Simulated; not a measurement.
Consider GdSi2Rh2, space group I4/mmm.

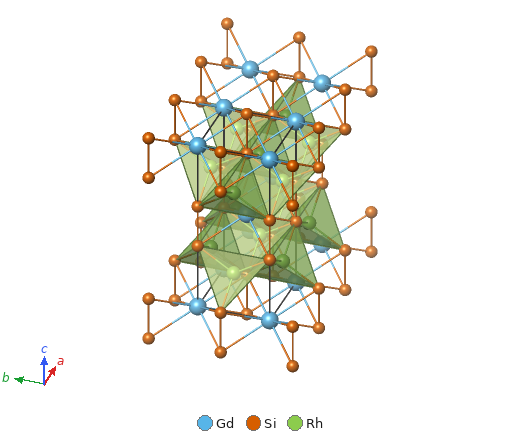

The structure (gadolinium blue, silicon orange, rhodium green). 2×1×1 conventional cells are drawn. Some periodic images of atoms are drawn too.

```xyz
5
Lattice="-2.0271 2.0271 5.0064 2.0271 -2.0271 5.0064 2.0271 2.0271 -5.0064" Properties=species:S:1:pos:R:3 pbc="T T T"
Gd    0.0000    0.0000    0.0000
Si    0.0000    0.0000    6.2393
Si    0.0000    0.0000    3.7735
Rh    0.0000    2.0271    2.5032
Rh    2.0271    0.0000    2.5032
```

Computed with an electronic-structure code: LDA with U = 6 eV on Gd f; plane-wave spin-polarised DFT, collinear, default PAW files, self-consistent single point. Settings: cutoff 420 eV, 14×14×14 k-mesh, Fermi-Dirac occupations, smearing width 0.05 eV, initial order ferro +, supercell matrix ([1, 0, 0], [0, 1, 0], [0, 0, 1]), start orbitals atoms, starting moments 7 0 0 0 0 μB. The run is spin-polarised. Functional: LDA with U = 6 eV on Gd f. The cell is a computed entry of a database, at its computed volume; whether it is the phase that this substance takes at low temperature was not checked, so the results belong to this structure alone. The 4f shell is half filled, so it carries no orbital moment to first order.

What does the calculation give for the site moment?

By Hund's rule a half-filled 4f shell holds seven parallel spins, so Gd carries about 7 μB. The site moments add up to 7.09 μB, near the cell's 7.23 μB; the rest lies between the atoms. Symmetry leaves 3 kinds of site among the 5 atoms, and equivalent atoms carry values of equal size. Of the site moment by atom, the largest in size is 7.09 μB, on Gd1.

Site moment by atom:

| atom | site moment (μB) |
| --- | --- |
| Gd1 | 7.09 |
| Si2 | 0.00 |
| Si3 | 0.00 |
| Rh4 | 0.01 |
| Rh5 | 0.01 |

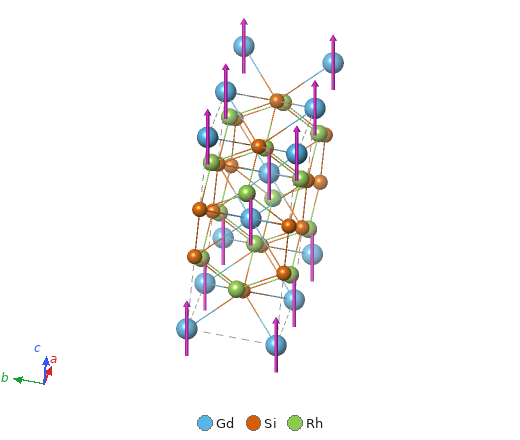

Site moment as arrows, the longest 7.09 μB. Up and down stand for the sign. Arrows give size and sign along the axis of quantisation, drawn up and down the page. 2×1×1 conventional cells are drawn.

Cost of the run (SCF, LDA+U, spin-polarised, GdSi2Rh2, 5 atoms, k-mesh 14×14×14, cutoff 420 eV): 32 s of wall time on 4 threads of Arm Neoverse V2, shared host.

[Logs and program files are shortened in this print: banners, set-up blocks, solver, clock and traceback lines can be left out without a mark of their own.]

[Logs are printed without paths, hosts, clocks, repeated set-up lines and the standing remarks that a program may print on its own settings, such as how far it seeks lower states.]

[Hosts, paths, dates, database ids (printed as entryN), source tags and the programs' standing remarks are cut or masked in the printed files.]

[Where a cell is said to come from a database of computed structures, the database is the Materials Project.]
